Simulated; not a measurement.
## Ga2O3: single-point calculation

- system: Ga2O3 (P-1, 10 atoms in the cell)
- method: DFT PBE, scalar-relativistic, plane waves, PAW, no spin polarisation

The structure was made by a generator, so it may or may not be a known phase. Figures and captions count atoms from 1; the log counts them from 0 in places.

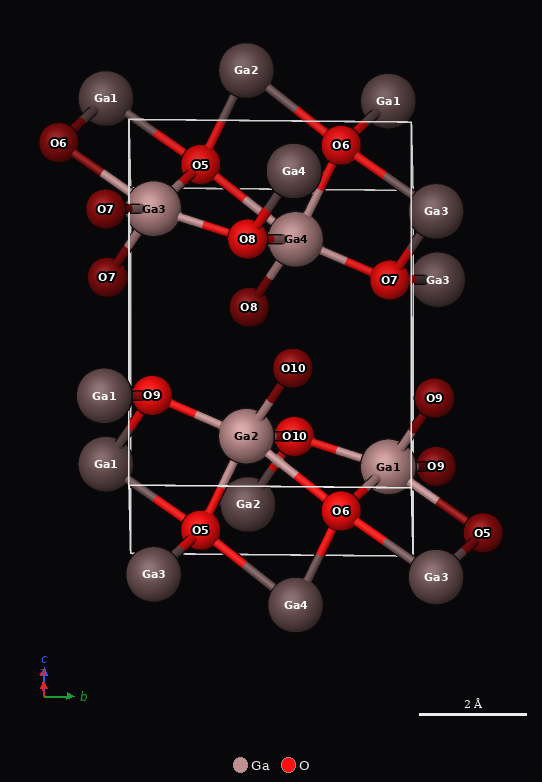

*The structure as given in the input (ball-and-stick view of the cell of the calculation, seen at an oblique angle; neighbours outside the cell are drawn fainter; atoms are numbered from 1 in the order of the input). An atom can appear more than once, as a periodic image.*

Input:
```yaml
crystal:
  lattice:
    - [3.0546312468, 0.0, 0.0]
    - [-0.0144275174, 5.2872707695, 0.0]
    - [-0.0767847227, -0.1052400722, 7.573282203]
  atoms:
    - { symbol: Ga, position: [0.2904695692, 0.9141264838, 0.1892102814] }
    - { symbol: Ga, position: [0.7129509925, 0.4141010796, 0.1904605761] }
    - { symbol: Ga, position: [0.7095304308, 0.0858735162, 0.8107897186] }
    - { symbol: Ga, position: [0.2870490075, 0.5858989204, 0.8095394239] }
    - { symbol: O, position: [0.3515619828, 0.2503812587, 0.9996242018] }
    - { symbol: O, position: [0.6484380172, 0.7496187413, 0.0003757982] }
    - { symbol: O, position: [0.2045299932, 0.9189917686, 0.7160139703] }
    - { symbol: O, position: [0.7866342012, 0.4188536085, 0.7158437509] }
    - { symbol: O, position: [0.7954700068, 0.0810082314, 0.2839860297] }
    - { symbol: O, position: [0.2133657988, 0.5811463915, 0.2841562491] }
basis:
  ecutwfc: 420
kpoints:
  mp_grid: { grid: [6, 4, 2] }
hamiltonian:
  xc: pbe
scf:
  occupations: { method: gaussian, width: 0.1 }
  lower_state_search: "off"
output:
  forces: true
  stress: true
  eigenvalues: true
```

Machine: 1 thread of AMD EPYC (Zen 3), 24 GiB of memory available, shared host.

Run as:
```bash
dft run input.yaml --threads 1 --pin off --max-ram 2560MiB --backend cpu --events-out ev --progress --plain --runs-dir out
```

The program's output:
```
Engine: dft, x86_64-unknown-linux-gnu
Pseudopotentials: kind: paw
Pseudopotential: Ga, paw, valence charge 13, recommended cutoff 420 eV (normal), Ga.paw
Pseudopotential: O, paw, valence charge 6, recommended cutoff 420 eV (normal), O.paw
Functional definition: PBE
  parameter kappa = 0.804
  parameter beta = 0.06672455060314922
  exchange = pbe_x(kappa = kappa, mu = beta*pi^2/3)
  correlation = pbe_c(beta = beta)
Crystal: 10 atoms, lattice volume = 122.314 Å³
Basis set: ecut = 420 eV, 2399 PW (Γ), exchange–correlation on 48×72×108 points (8 copies of the dense FFT grid, shifted against one another)
Bands: 54, of which v1, the nominal top of the filled ones, is band 44 counted from 1 (43 counted from 0)
Symmetry: 2 space group operations
Space group: P-1 (ITA 2), of the structure as read, at distance tolerance 5.0e-5 Å
k-points: 28 of 48
Non-local potential: Ga, projectors of the file, l = 0: 2, l = 1: 2, l = 2: 3, l = 3: 1
Non-local potential: O, projectors of the file, l = 0: 2, l = 1: 2, l = 2: 1
PAW form: soft (Blöchl's): semilocal exchange-correlation on the pseudo side does not see the compensation charge
PAW one-centre angular grid: Ga, 590 points (default); XC on 64 Gauss nodes
PAW one-centre angular grid: O, 110 points (default); XC on 64 Gauss nodes
Initial density: superposition of atomic densities (neutral atoms: chi_scale 0, normalization atom), corrected by the library's trained network
Initial wavefunctions: pseudopotential atomic-orbital guess
Functional: x = pbe(κ = 0.804, μ = 0.2195149727645171), c = pbe(β = 0.06672455060314922)
SCF iter   1: F=—  HF=-18538.732250 eV  |F-HF|=—  |Δ(HF+E_count)|=         —  Δρ=4.78e-3  dr2=6.56e-2  ethr=1.77e-3  ⟨swp⟩=6.6  Hψ=5643  notcnv=0  defer=10
preconditioner: auto → Resta (q_TF=auto, 2.583 Å⁻¹)  ε∞=4.4  [insulator: Δε(μ)=2.460 eV  Ē_g=17.144 eV  σ=0.100 eV  W_gap=1.00  n_scr=40 (ndim 8)  ℏωp=31.5 eV  f_vac=0.170  D(μ)=0.00/eV (n_scr^D=0)  ε∞_Penn≈4.4]
SCF iter   2: F=—  HF=-18538.718967 eV  |F-HF|=—  |Δ(HF+E_count)|=   1.33e-2  Δρ=2.90e-3  dr2=9.85e-3  ethr=7.46e-5  ⟨swp⟩=2.4  Hψ=2682  notcnv=0  defer=30
SCF iter   3: F=—  HF=-18538.716824 eV  |F-HF|=—  |Δ(HF+E_count)|=   2.14e-3  Δρ=9.16e-4  dr2=3.85e-3  ethr=1.12e-5  ⟨swp⟩=2.0  Hψ=2118  notcnv=0  defer=9
automatic band count: iteration 3 solves 52 bands in place of 54: the levels show a gap, and the empty bands left out lie too high to hold charge; the band table lists the bands solved (type scf.n_extra_bands for more)
SCF iter   4: F=—  HF=-18538.715869 eV  |F-HF|=—  |Δ(HF+E_count)|=   9.55e-4  Δρ=3.47e-4  dr2=1.02e-4  ethr=4.38e-6  ⟨swp⟩=3.0  Hψ=2598  notcnv=0  defer=9
SCF iter   5: F=—  HF=-18538.715872 eV  |F-HF|=—  |Δ(HF+E_count)|=   2.62e-6  Δρ=2.02e-4  dr2=3.92e-5  ethr=1.16e-7  ⟨swp⟩=2.0  Hψ=2515  notcnv=0  defer=9
SCF iter   6: F=—  HF=-18538.715774 eV  |F-HF|=—  |Δ(HF+E_count)|=   9.76e-5  Δρ=3.42e-5  dr2=1.51e-6  ethr=4.45e-8  ⟨swp⟩=2.0  Hψ=2334  notcnv=0  defer=9
SCF iter   7: F=—  HF=-18538.715776 eV  |F-HF|=—  |Δ(HF+E_count)|=   1.37e-6  Δρ=1.66e-5  dr2=2.57e-7  ethr=1.71e-9  ⟨swp⟩=2.0  Hψ=2583  notcnv=0  defer=9
SCF iter   8: F=-18538.715776 eV  HF=-18538.715776 eV  |F-HF|=1.04e-8  |Δ(HF+E_count)|=   3.61e-8  Δρ=7.46e-6  dr2=5.65e-8  ethr=1.14e-10  ⟨swp⟩=11.2  Hψ=7396  notcnv=0
SCF 1 converged in 8 iterations: F = -18538.715776 eV  dr2 = 5.65e-8
  greatest PAW one-centre occupation: 0.997 electrons in one spin orbital (limit 2), on the Ga atom at site 2 (counted from 0), in its partial waves of l = 2
SCF converged after 8 iterations
Free energy (F): -18538.715776 eV
Harris-Foulkes:  -18538.715776 eV  (|F-HF|=1.04e-8)
Internal energy: -18538.715776 eV  (E = F + TS)
E sigma→0 (E₀):  -18538.715776 eV
Fermi energy:    6.939828 eV
--- Per-component energies (eV) ---
  E_band       = -294.408572
  E_kinetic    = 1512.566701
  E_local      = -11923.771493  (includes V_loc(G=0)·N_el)
  E_nonlocal   = 2018.254381
  E_hartree    = 5403.044662
  E_xc         = -711.121649
  E_vxc        = -788.170775  (∫ρ·V_xc dr)
  E_paw        = -8939.227344  (= ΣΔE_a)
  E_vpaw       = -1919.399672  (= ΣTr[D̂ρ^β])
  E_aug_tail   = 0.014302  (compensation charges beyond the density's cutoff)
  E_ewald      = -5898.475336
  E_smearing   = -0.000000  (= −TS)
  E_closure    = -0.000000  (closes the sum)
  Σ components = -18538.715776   (vs F -18538.715776, Δ=0.00e0)
--- Forces (eV/Å), atoms counted from 1 ---
  atom   1  Ga     0.00469599    -0.01778565     0.00263108
  atom   2  Ga    -0.03186182     0.01211423    -0.00870996
  atom   3  Ga    -0.00469599     0.01778565    -0.00263108
  atom   4  Ga     0.03186182    -0.01211423     0.00870996
  atom   5  O     -0.00643722    -0.04704908    -0.00307538
  atom   6  O      0.00643722     0.04704908     0.00307538
  atom   7  O     -0.00519810     0.00750846     0.00376383
  atom   8  O     -0.02498668    -0.00595782    -0.01024335
  atom   9  O      0.00519810    -0.00750846    -0.00376383
  atom  10  O      0.02498668     0.00595782     0.01024335
  max |Σ_I F_I| component: 0.00e0 eV/Å
--- Stress (GPa, compression-positive) ---
       -0.174057       0.137918       0.096086
        0.137918       0.077347      -0.036794
        0.096086      -0.036793       0.036682
  P = ⅓ Tr σ = -0.0200 GPa (-0.200 kbar)
--- Band table (eV; the first three rows and the last of 28) ---
  k-point 0: bands = ["-12.7126", "-12.0662", "-11.4713", "-11.4492", "-10.9410", "-10.9047", "-7.1805", "-7.1567", "-7.1486", "-7.1436", "-7.0343", "-7.0278", "-7.0164", "-6.9896", "-6.9152", "-6.8897", "-6.8854", "-6.8800", "-6.8600", "-6.8544", "-6.8521", "-6.7819", "-6.7642", "-6.7605", "-6.4297", "-6.0071", "-0.6696", "0.3957", "0.6434", "1.1466", "3.1219", "3.3532", "3.7112", "3.8668", "4.3953", "4.7192", "4.7796", "4.8008", "4.8432", "4.8776", "5.3211", "5.3616", "5.4227", "5.6616", "8.1684", "10.7309", "10.7819", "12.1738", "12.8301", "13.5776", "15.3640", "16.2475"]
  k-point 1: bands = ["-12.6933", "-12.1027", "-11.4614", "-11.4591", "-10.9410", "-10.8855", "-7.1807", "-7.1565", "-7.1485", "-7.1437", "-7.0352", "-7.0284", "-7.0169", "-6.9880", "-6.9144", "-6.8891", "-6.8851", "-6.8799", "-6.8721", "-6.8556", "-6.8408", "-6.7828", "-6.7615", "-6.7609", "-6.4270", "-6.0111", "-0.6946", "0.4273", "0.5647", "1.2016", "3.2809", "3.5900", "3.6538", "3.7940", "4.2742", "4.7083", "4.7835", "4.8079", "4.8409", "4.8585", "5.1110", "5.3370", "5.3851", "5.5743", "8.7795", "10.2447", "10.8847", "12.2700", "12.8127", "13.2144", "15.6710", "15.6866"]
  k-point 2: bands = ["-12.5557", "-11.9727", "-11.6822", "-11.5341", "-10.9405", "-10.9105", "-7.1577", "-7.1458", "-7.1364", "-7.1166", "-7.0512", "-7.0272", "-6.9903", "-6.9860", "-6.9467", "-6.9281", "-6.8932", "-6.8922", "-6.8823", "-6.8221", "-6.8068", "-6.8006", "-6.7708", "-6.6963", "-6.5309", "-6.1445", "-0.2141", "0.7478", "0.9181", "1.4959", "2.8579", "3.3852", "3.4393", "3.8089", "4.0188", "4.1292", "4.3562", "4.5713", "4.7402", "5.0511", "5.0680", "5.3257", "5.4909", "5.7084", "9.1137", "11.0508", "11.2670", "12.1180", "12.6763", "14.0484", "15.0034", "15.8138"]
  k-point 27: bands = ["-11.5026", "-11.4961", "-11.4710", "-11.4669", "-10.9698", "-10.9626", "-7.0793", "-7.0771", "-7.0660", "-7.0633", "-7.0184", "-7.0175", "-6.9945", "-6.9944", "-6.8900", "-6.8863", "-6.8344", "-6.8302", "-6.7567", "-6.7557", "-6.7509", "-6.7507", "-6.4269", "-6.4201", "-5.9816", "-5.9700", "-0.6263", "-0.6195", "0.3037", "0.3137", "1.4392", "1.4408", "2.9628", "2.9803", "3.6077", "3.6293", "3.7996", "3.8003", "4.4504", "4.4506", "4.9948", "5.0172", "5.5309", "5.5546", "10.9815", "10.9850", "12.8537", "12.8557", "13.1473", "13.1623", "15.4690", "15.5282"]
```

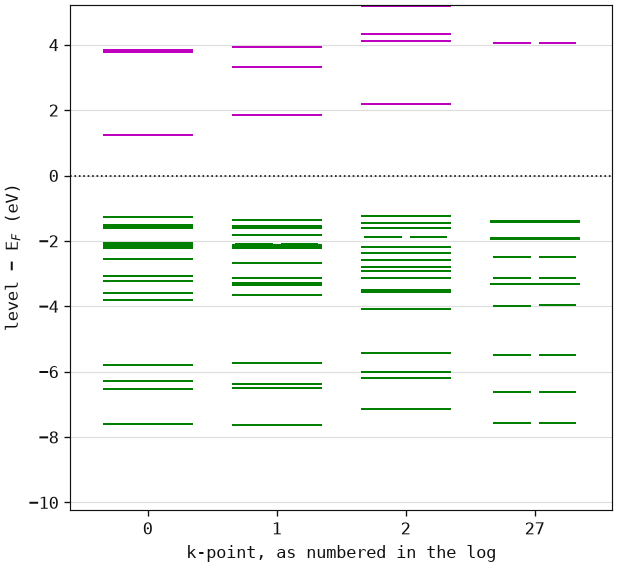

*Kohn–Sham levels near the Fermi level (dotted) at the few k-points that the log prints; levels within 0.02 eV of each other stand side by side.*

Among these points the highest filled and lowest empty levels are 2.46 eV apart, which is the gap on the mesh.

Key numbers:

- outcome: converged
- space group (tolerance 0.01 Å): P-1 (2)
- electrons treated: 88
- free energy: −18538.7158 eV
- Fermi energy: 6.940 eV
- gap on the k-point mesh: 2.46 eV
- pressure: −0.02 GPa
- largest force (length of the vector): 0.048 eV/Å
- wall time: 8.1 s
- peak memory: 0.5 GiB
